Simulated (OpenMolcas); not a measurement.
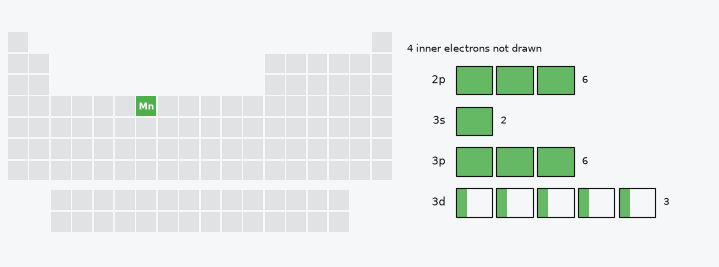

**Figure 1.** Left, the place of manganese in the periodic table; right, the outer shells of the leading configuration of the lowest level: a box for each of the 2l + 1 orbitals, shaded by the share of the shell that is filled, with the electron count at the right.

## Multiconfigurational calculation, with input and output: Mn⁴⁺

- system: Mn⁴⁺, among 2 point charges of −2.5 e at 2.01 Å, linear (D∞h), whose field is part of the energies.
- method: state-averaged SS-CASPT2, IPEA shift 0.25, imaginary shift 0.1 hartree, closed shells 3s 3p correlated, active space 3 electrons in the shell 3d, basis ANO-RCC-VDZP, DKH2 scalar Hamiltonian, spin-orbit coupling by RASSI with atomic mean-field integrals (OpenMolcas)

### Key numbers

- outcome: converged
- energy of the lowest spin-free term: −1159.07025 hartree
- energy of the lowest spin-orbit level: −1159.07247 hartree
- CASPT2 correlation energy: −0.2310 hartree
- largest spread among components of a term: 22.8 cm⁻¹
- lowest reference weight: 0.960
- hardware: 1 thread of Arm Neoverse N1, 24 GiB of memory available, shared host
- wall time: 4.9 s
- peak memory: 0.35 GiB

### Notes

Caveats: point charges lack covalency, field too small at true ligand charges.

### Input
```
&GATEWAY
Coord
1

Mn 0.0 0.0 0.0
Basis=ANO-RCC-VDZP
Group=XYZ
NoMove
AngMom=0.0 0.0 0.0
AMFI
XField
1 Angstrom 0
0.000000 0.000000 2.010000 -2.500000
&SEWARD
&RASSCF
FileOrb=start.orb
Symmetry=1
Spin=4
nActEl=3 0 0
Inactive=3 6
Ras2=5 0
CIRoot=10 10 1
SDav=10
CIMx=300
Iter=120 100
PrWF=0.3
OrbListing=Nothing
MaxOrb=0
>>> COPY $Project.JobIph JOB001
&RASSCF
FileOrb=start.orb
Symmetry=1
Spin=2
nActEl=3 0 0
Inactive=3 6
Ras2=5 0
CIRoot=40 40 1
SDav=40
CIMx=300
Iter=120 100
PrWF=0.3
OrbListing=Nothing
MaxOrb=0
>>> COPY $Project.JobIph JOB002
&RASSI
NrOfJobIphs=2 10 40
1 2 3 4 5 6 7 8 9 10
1 2 3 4 5 6 7 8 9 10 11 12 13 14 15 16 17 18 19 20 21 22 23 24 25 26 27
28 29 30 31 32 33 34 35 36 37 38 39 40
IphNames
JOB001
JOB002
EJob
SpinOrbit
DIPRint=1.0
SOCoupling=1000.0
Subsets=2
Property=9
'ANGMOM' 1 'ANGMOM' 2 'ANGMOM' 3 'MLTPL  1' 1 'MLTPL  1' 2 'MLTPL  1' 3
'AMFI' 1 'AMFI' 2 'AMFI' 3
SOProperty=3
'ANGMOM' 1 'ANGMOM' 2 'ANGMOM' 3
>>> COPY JOB001 $Project.JobIph
&CASPT2
Multistate=10 1 2 3 4 5 6 7 8 9 10
NoMult
Frozen=2 3
IPEA=0.25
Imaginary=0.1
MaxIter=60
WThr=0.0 0.3 0.05
PrWF=0.5
NoMix
>>> COPY JOB002 $Project.JobIph
&CASPT2
Multistate=40 1 2 3 4 5 6 7 8 9 10 11 12 13 14 15 16 17 18 19 20 21 22
23 24 25 26 27 28 29 30 31 32 33 34 35 36 37 38 39 40
NoMult
Frozen=2 3
IPEA=0.25
Imaginary=0.1
MaxIter=60
WThr=0.0 0.3 0.05
PrWF=0.5
NoMix
```

The file start.orb holds starting orbitals from an earlier step. A driver script formed the levels outside the program, from RASSI's spin-orbit matrix and the CASPT2 energies (for multi-state variants, the effective Hamiltonian), averaged over the components of each term or state. The log and the time are those of the CASPT2 step.

Run as:
```bash
OMP_NUM_THREADS=1 MOLCAS_MEM=1689 MOLCAS_PROJECT=a pymolcas a.inp > a.log  # once for each step of the input, in one work folder
```

### Log (extracts)
```
--- CASPT2 ---
Orbital specifications:
      -----------------------

      Symmetry species                           1   2
                                                ag  au
      Frozen orbitals                            2   3
      Inactive orbitals                          1   3
      Active orbitals                            5   0
      Secondary orbitals                         7  13
      Deleted orbitals                           0   0
      Number of basis functions                 15  19
Type of calculation                        SS-CASPT2
      Fock operator                              state-specific
      IPEA shift                                 0.25
      Real shift                                 0.00
      Imaginary shift                            0.10
      The input orbitals will be transformed to quasi-canonical
Reference energy:       -1158.8392692846
      E2 (Non-variational):      -0.2309247008
      Shift correction:          -0.0000554369
      E2 (Variational):          -0.2309801377
      Total energy:           -1159.0702494222
      Residual norm:              0.0000002765
      Reference weight:           0.96696
      Contributions to the CASPT2 correlation energy
      Active & Virtual Only:         -0.0124932214
      One Inactive Excited:          -0.1005715287
      Two Inactive Excited:          -0.1178599507
Reference energy:       -1158.8392692846
      E2 (Non-variational):      -0.2309247030
      Shift correction:          -0.0000554369
      E2 (Variational):          -0.2309801399
      Total energy:           -1159.0702494244
      Residual norm:              0.0000002765
      Reference weight:           0.96696
      Contributions to the CASPT2 correlation energy
      Active & Virtual Only:         -0.0124932225
      One Inactive Excited:          -0.1005715298
      Two Inactive Excited:          -0.1178599507
::    CASPT2 Root  1     Total energy:  -1159.07024942
::    CASPT2 Root  2     Total energy:  -1159.07024942
::    CASPT2 Root  3     Total energy:  -1159.06628707
::    CASPT2 Root  4     Total energy:  -1159.05398071
::    CASPT2 Root  5     Total energy:  -1159.05397775
::    CASPT2 Root  6     Total energy:  -1159.03949446
::    CASPT2 Root  7     Total energy:  -1159.03949446
::    CASPT2 Root  8     Total energy:  -1158.98549428
::    CASPT2 Root  9     Total energy:  -1158.98549427
::    CASPT2 Root 10     Total energy:  -1158.92946542
--- CASPT2 ---
Orbital specifications:
      -----------------------

      Symmetry species                           1   2
                                                ag  au
      Frozen orbitals                            2   3
      Inactive orbitals                          1   3
      Active orbitals                            5   0
      Secondary orbitals                         7  13
      Deleted orbitals                           0   0
      Number of basis functions                 15  19
Type of calculation                        SS-CASPT2
      Fock operator                              state-specific
      IPEA shift                                 0.25
      Real shift                                 0.00
      Imaginary shift                            0.10
      The input orbitals will be transformed to quasi-canonical
Reference energy:       -1158.7468184287
      E2 (Non-variational):      -0.2379753065
      Shift correction:          -0.0000644432
      E2 (Variational):          -0.2380397497
      Total energy:           -1158.9848581784
      Residual norm:              0.0000003007
      Reference weight:           0.96509
      Contributions to the CASPT2 correlation energy
      Active & Virtual Only:         -0.0136300383
      One Inactive Excited:          -0.1060917670
      Two Inactive Excited:          -0.1182535011
Reference energy:       -1158.7468184287
      E2 (Non-variational):      -0.2378714374
      Shift correction:          -0.0000643215
      E2 (Variational):          -0.2379357589
      Total energy:           -1158.9847541876
      Residual norm:              0.0000002994
      Reference weight:           0.96512
      Contributions to the CASPT2 correlation energy
      Active & Virtual Only:         -0.0136293167
      One Inactive Excited:          -0.1060727962
      Two Inactive Excited:          -0.1181693245
::    CASPT2 Root  1     Total energy:  -1158.98485818
::    CASPT2 Root  2     Total energy:  -1158.98475419
::    CASPT2 Root  3     Total energy:  -1158.98303136
::    CASPT2 Root  4     Total energy:  -1158.98302774
::    CASPT2 Root  5     Total energy:  -1158.97584013
::    CASPT2 Root  6     Total energy:  -1158.97584026
::    CASPT2 Root  7     Total energy:  -1158.97650176
::    CASPT2 Root  8     Total energy:  -1158.97656495
::    CASPT2 Root  9     Total energy:  -1158.97490096
::    CASPT2 Root 10     Total energy:  -1158.97490096
::    CASPT2 Root 11     Total energy:  -1158.96865116
::    CASPT2 Root 12     Total energy:  -1158.96483910
::    CASPT2 Root 13     Total energy:  -1158.96483910
::    CASPT2 Root 14     Total energy:  -1158.96189620
::    CASPT2 Root 15     Total energy:  -1158.94706426
::    CASPT2 Root 16     Total energy:  -1158.94706571
::    CASPT2 Root 17     Total energy:  -1158.95278997
::    CASPT2 Root 18     Total energy:  -1158.94175962
::    CASPT2 Root 19     Total energy:  -1158.94175462
::    CASPT2 Root 20     Total energy:  -1158.92783365
::    CASPT2 Root 21     Total energy:  -1158.92783371
::    CASPT2 Root 22     Total energy:  -1158.92214015
::    CASPT2 Root 23     Total energy:  -1158.92129090
::    CASPT2 Root 24     Total energy:  -1158.92129089
::    CASPT2 Root 25     Total energy:  -1158.92124889
::    CASPT2 Root 26     Total energy:  -1158.92124889
::    CASPT2 Root 27     Total energy:  -1158.91246868
::    CASPT2 Root 28     Total energy:  -1158.91244404
::    CASPT2 Root 29     Total energy:  -1158.86815975
::    CASPT2 Root 30     Total energy:  -1158.86816546
```

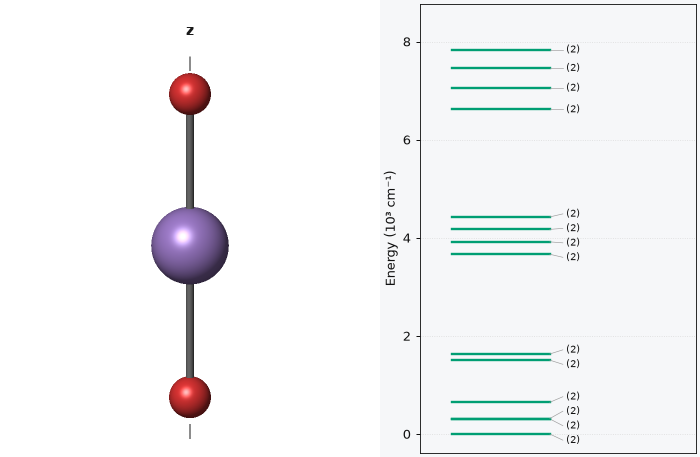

**Figure 2.** Mn⁴⁺ (3d³) among 2 point charges of −2.5 e at 2.01 Å, arranged as: linear (D∞h), with its levels. Labels give the representation in O, Td, D4 or D3 as the site allows (double group for half-integer spin) where it could be assigned and, in brackets, the degeneracy; spin-free states, where drawn, share the zero of the spin-orbit levels. The ground level is a Kramers doublet, 100 % from states of spin multiplicity 4. Its principal g values are 1.59, 1.59 and 2.23. The next level lies at 308 cm⁻¹.
